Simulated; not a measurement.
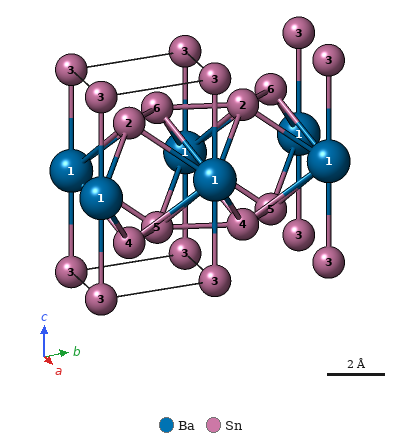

The input geometry (ball-and-stick view of the cell of the calculation, repeated 1 × 2 × 1, seen slightly off an axis; atoms are numbered from 1 in the order of the input). An atom can appear more than once, as a periodic image.

## Single-point calculation, with input and output: BaSn$_{5}$

System: BaSn$_{5}$ (P6/mmm, 6 atoms in the cell).
Method: DFT PBEsol, scalar-relativistic, plane waves, PAW, no spin polarisation.

The structure derives from a Materials Project entry. Figures and captions count atoms from 1; the log counts them from 0 in places.

## The input
```yaml
crystal:
  lattice:
    - [5.3873463238, 0.0, 0.0]
    - [-2.6936731619, 4.6655787754, 0.0]
    - [0.0, 0.0, 7.31305726]
  atoms:
    - { symbol: Ba, position: [0.0, 0.0, 0.5] }
    - { symbol: Sn, position: [0.66666667, 0.33333333, 0.79599496] }
    - { symbol: Sn, position: [0.0, 0.0, 0.0] }
    - { symbol: Sn, position: [0.66666667, 0.33333333, 0.20400504] }
    - { symbol: Sn, position: [0.33333333, 0.66666667, 0.20400504] }
    - { symbol: Sn, position: [0.33333333, 0.66666667, 0.79599496] }
basis:
  ecutwfc: 420
  fft_grid_basis: typed
kpoints:
  mp_grid: { grid: [9, 9, 6] }
hamiltonian:
  xc: pbesol
  pseudopotentials: { kind: paw }
scf:
  occupations: { method: gaussian, width: 0.05 }
output:
  forces: true
  stress: true
  eigenvalues: true
  bader: true
  write_density: true
  volumetric_format: npy
  elf: true
```

Hardware: 2 threads of Arm Neoverse N1, 98 GiB of memory available, shared host.

Command:
```bash
dft run input.yaml --threads 2 --pin off --max-ram 4096MiB --backend cpu --events-out ev --progress --plain --runs-dir out
```

## What the program printed
```
Engine: dft, aarch64-unknown-linux-gnu
Pseudopotentials: kind: paw
Pseudopotential: Ba, paw, valence charge 10, recommended cutoff 420 eV (normal), Ba.paw
Pseudopotential: Sn, paw, valence charge 14, recommended cutoff 420 eV (normal), Sn.paw
Functional definition: PBEsol
  exchange = pbesol_x
  correlation = pbesol_c
Crystal: 6 atoms, lattice volume = 183.814 Å³
Basis set: ecut = 420 eV, 3547 PW (Γ), exchange–correlation on 80×80×100 points (8 copies of the dense FFT grid, shifted against one another)
Bands: 48, of which v1, the nominal top of the filled ones, is band 40 counted from 1 (39 counted from 0)
Symmetry: 24 space group operations
Space group: P6/mmm (ITA 191), of the structure as read, at distance tolerance 5.7e-5 Å
k-points: 48 of 486
Non-local potential: Ba, projectors of the file, l = 0: 3, l = 1: 2, l = 2: 2, l = 3: 2
Non-local potential: Sn, projectors of the file, l = 0: 2, l = 1: 2, l = 2: 2, l = 3: 2
PAW form: soft (Blöchl's): semilocal exchange-correlation on the pseudo side does not see the compensation charge
PAW frozen core: Ba, regenerated for the run's functional, and the local potential with it (the file was generated under x = pbe(κ = 0.804, μ = 0.2195149727645171), c = pbe(β = 0.06672455060314922))
PAW frozen core: Sn, regenerated for the run's functional, and the local potential with it (the file was generated under x = pbe(κ = 0.804, μ = 0.2195149727645171), c = pbe(β = 0.06672455060314922))
PAW one-centre angular grid: Ba, 194 points (default); XC on 64 Gauss nodes
PAW one-centre angular grid: Sn, 590 points (default); XC on 64 Gauss nodes
Initial density: superposition of atomic densities (neutral atoms: chi_scale 0, normalization atom), corrected by the library's trained network
Initial wavefunctions: pseudopotential atomic-orbital guess
Functional: x = pbesol(κ = 0.804, μ = 0.12345679012345678), c = pbesol(β = 0.046)
SCF iter   1: F=—  HF=-35613.639676 eV  |F-HF|=—  |Δ(HF+E_count)|=         —  Δρ=2.50e-3  dr2=1.29e-2  ethr=1.77e-3  ⟨swp⟩=9.0  Hψ=10606  notcnv=0  defer=5
preconditioner: auto → Kerker (q_TF=auto, 2.375 Å⁻¹)  [metal: Δε(μ)=0.041 eV  Ē_g=17.955 eV  σ=0.050 eV  W_gap=0.41  n_scr=40 (ndim 8)  ℏωp=24.2 eV  f_vac=0.000  D(μ)=1.12/eV (n_scr^D=2)]
SCF iter   2: F=—  HF=-35613.632330 eV  |F-HF|=—  |Δ(HF+E_count)|=   7.35e-3  Δρ=1.68e-3  dr2=8.17e-3  ethr=1.61e-5  ⟨swp⟩=2.6  Hψ=4455  notcnv=0  defer=23
SCF iter   3: F=—  HF=-35613.631189 eV  |F-HF|=—  |Δ(HF+E_count)|=   1.14e-3  Δρ=9.04e-4  dr2=1.21e-3  ethr=1.02e-5  ⟨swp⟩=2.0  Hψ=4302  notcnv=0  defer=23
SCF iter   4: F=—  HF=-35613.630640 eV  |F-HF|=—  |Δ(HF+E_count)|=   5.49e-4  Δρ=4.25e-4  dr2=8.59e-4  ethr=1.51e-6  ⟨swp⟩=2.0  Hψ=4089  notcnv=0  defer=23
SCF iter   5: F=—  HF=-35613.630530 eV  |F-HF|=—  |Δ(HF+E_count)|=   1.10e-4  Δρ=3.61e-4  dr2=4.23e-4  ethr=1.07e-6  ⟨swp⟩=1.4  Hψ=2240  notcnv=0  defer=23
SCF iter   6: F=—  HF=-35613.630424 eV  |F-HF|=—  |Δ(HF+E_count)|=   1.05e-4  Δρ=1.95e-4  dr2=9.74e-5  ethr=5.29e-7  ⟨swp⟩=2.0  Hψ=2526  notcnv=0  defer=23
SCF iter   7: F=—  HF=-35613.630389 eV  |F-HF|=—  |Δ(HF+E_count)|=   3.56e-5  Δρ=7.96e-5  dr2=1.28e-5  ethr=1.22e-7  ⟨swp⟩=3.0  Hψ=4119  notcnv=0  defer=27
SCF iter   8: F=—  HF=-35613.630383 eV  |F-HF|=—  |Δ(HF+E_count)|=   6.18e-6  Δρ=1.37e-5  dr2=4.85e-7  ethr=1.60e-8  ⟨swp⟩=2.0  Hψ=4090  notcnv=0  defer=27
SCF iter   9: F=-35613.630382 eV  HF=-35613.630382 eV  |F-HF|=2.71e-8  |Δ(HF+E_count)|=   2.00e-7  Δρ=3.28e-6  dr2=2.77e-8  ethr=1.25e-10  ⟨swp⟩=9.8  Hψ=12800  notcnv=0
SCF 1 converged in 9 iterations: F = -35613.630382 eV  dr2 = 2.77e-8
  greatest PAW one-centre occupation: 0.992 electrons in one spin orbital (limit 2), on the Sn atom at site 2 (counted from 0), in its partial waves of l = 2
SCF converged after 9 iterations
Free energy (F): -35613.630382 eV
Harris-Foulkes:  -35613.630382 eV  (|F-HF|=2.71e-8)
Internal energy: -35613.629092 eV  (E = F + TS)
E sigma→0 (E₀):  -35613.629737 eV
Entropy (-TS):   -0.001291 eV (-0.215 meV/atom)
Fermi energy:    9.865593 eV
--- Per-component energies (eV) ---
  E_band       = -505.399816
  E_kinetic    = 1102.413951
  E_local      = -5518.839987  (includes V_loc(G=0)·N_el)
  E_nonlocal   = -95.402622
  E_hartree    = 3216.602889
  E_xc         = -2064.070505
  E_vxc        = -621.210133  (∫ρ·V_xc dr)
  E_paw        = -25462.811049  (= ΣΔE_a)
  E_vpaw       = -1805.580600  (= ΣTr[D̂ρ^β])
  E_aug_tail   = -0.000004  (compensation charges beyond the density's cutoff)
  E_ewald      = -6793.097396
  E_core_change = 1.575632  (= ΣΔE_core)
  E_smearing   = -0.001291  (= −TS)
  E_closure    = 0.000000  (closes the sum)
  Σ components = -35613.630382   (vs F -35613.630382, Δ=0.00e0)
--- Forces (eV/Å), atoms counted from 1 ---
  atom   1  Ba     0.00000000     0.00000000     0.00000000
  atom   2  Sn     0.00000000    -0.00000000     0.01917113
  atom   3  Sn    -0.00000000     0.00000000     0.00000000
  atom   4  Sn    -0.00000000    -0.00000000    -0.01917113
  atom   5  Sn     0.00000000     0.00000000    -0.01917113
  atom   6  Sn     0.00000000     0.00000000     0.01917113
  max |Σ_I F_I| component: 1.85e-17 eV/Å
--- Stress (GPa, compression-positive) ---
       -1.622101       0.000000       0.000000
        0.000000      -1.622101       0.000000
        0.000000       0.000000      -2.377978
  P = ⅓ Tr σ = -1.8741 GPa (-18.741 kbar)
--- Band table (eV; the first three rows and the last of 48) ---
  k-point 0: bands = ["-18.3101", "-11.5654", "-11.5334", "-11.5334", "-11.4720", "-11.4720", "-11.4714", "-11.4714", "-11.4594", "-11.4594", "-11.4461", "-11.4216", "-11.4038", "-11.4038", "-11.3916", "-11.3916", "-11.3814", "-11.3814", "-11.3802", "-11.3802", "-11.3560", "-11.3425", "-11.3425", "-11.3023", "-11.3023", "-11.2185", "-3.6295", "-3.5078", "-3.5078", "-0.7628", "2.0194", "4.2060", "4.6137", "6.7609", "6.9364", "7.2656", "7.2656", "8.1802", "8.1802", "9.0349", "9.0349", "10.0652", "10.3239", "10.3856", "10.3856", "12.0587", "12.0587", "12.1788"]
  k-point 1: bands = ["-18.3101", "-11.5641", "-11.5332", "-11.5332", "-11.4719", "-11.4719", "-11.4714", "-11.4714", "-11.4594", "-11.4594", "-11.4447", "-11.4220", "-11.4035", "-11.4035", "-11.3912", "-11.3912", "-11.3819", "-11.3819", "-11.3800", "-11.3800", "-11.3573", "-11.3428", "-11.3428", "-11.3025", "-11.3025", "-11.2199", "-3.6395", "-3.5076", "-3.5076", "-0.6973", "1.8564", "4.3307", "4.6426", "6.7961", "6.9760", "7.3226", "7.3226", "8.1137", "8.1137", "8.8697", "8.8697", "9.7525", "10.3720", "10.6078", "10.6078", "12.1915", "12.3248", "12.3248"]
  k-point 2: bands = ["-18.3100", "-11.5617", "-11.5327", "-11.5327", "-11.4719", "-11.4719", "-11.4715", "-11.4715", "-11.4595", "-11.4595", "-11.4420", "-11.4226", "-11.4030", "-11.4030", "-11.3905", "-11.3905", "-11.3829", "-11.3829", "-11.3797", "-11.3797", "-11.3599", "-11.3434", "-11.3434", "-11.3028", "-11.3028", "-11.2227", "-3.6591", "-3.5071", "-3.5071", "-0.5508", "1.5496", "4.5514", "4.7069", "6.5445", "7.4696", "7.4696", "7.5467", "7.9994", "7.9994", "8.5407", "8.5407", "8.9463", "11.0763", "11.1610", "11.1610", "11.1851", "12.9144", "12.9144"]
  k-point 47: bands = ["-18.3072", "-11.5499", "-11.5450", "-11.5450", "-11.5360", "-11.4984", "-11.4850", "-11.4850", "-11.4536", "-11.4536", "-11.4352", "-11.4352", "-11.4240", "-11.4240", "-11.4032", "-11.3907", "-11.3794", "-11.3687", "-11.3687", "-11.3465", "-11.3465", "-11.3122", "-11.2947", "-11.2877", "-11.2520", "-11.2520", "-3.5865", "-3.5855", "-3.5855", "1.4343", "1.4343", "2.3860", "3.2753", "3.2753", "6.1869", "8.5444", "8.5444", "8.6024", "9.3154", "9.3154", "10.4377", "10.4377", "10.6172", "12.1436", "12.1436", "14.1056", "14.1372", "14.1372"]
--- Bader charges: 6 sites ---
  site symbol  charge [e]  shift [e]
     0     Ba      1.1550     0.0000
     1     Sn     -0.2586     0.0000
     2     Sn     -0.1207     0.0000
     3     Sn     -0.2586     0.0000
     4     Sn     -0.2586     0.0000
     5     Sn     -0.2586     0.0000
  estimated error of the sums over rays = 4.0e-4 e
```

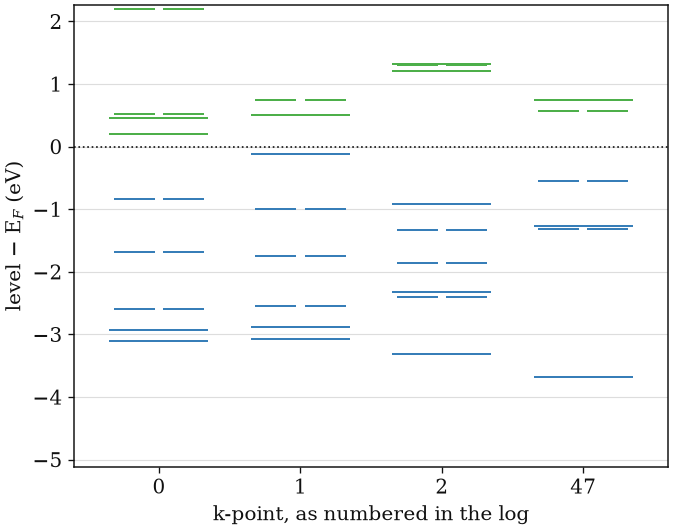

Kohn–Sham levels near the Fermi level (dotted) at the few k-points that the log prints; levels within 0.02 eV of each other stand side by side. The system is metallic on the full mesh.

## Results in brief

```tsv
quantity	value
outcome	converged
space group (tolerance 0.01 Å)	P6/mmm (191)
electrons treated	80
free energy	−35613.6304 eV
Fermi energy	9.866 eV
gap on the k-point mesh	none (metallic)
pressure	−1.87 GPa
largest force (length of the vector)	0.019 eV/Å
wall time	52 s (CPU time 1.7 min)
peak memory	0.63 GiB
```
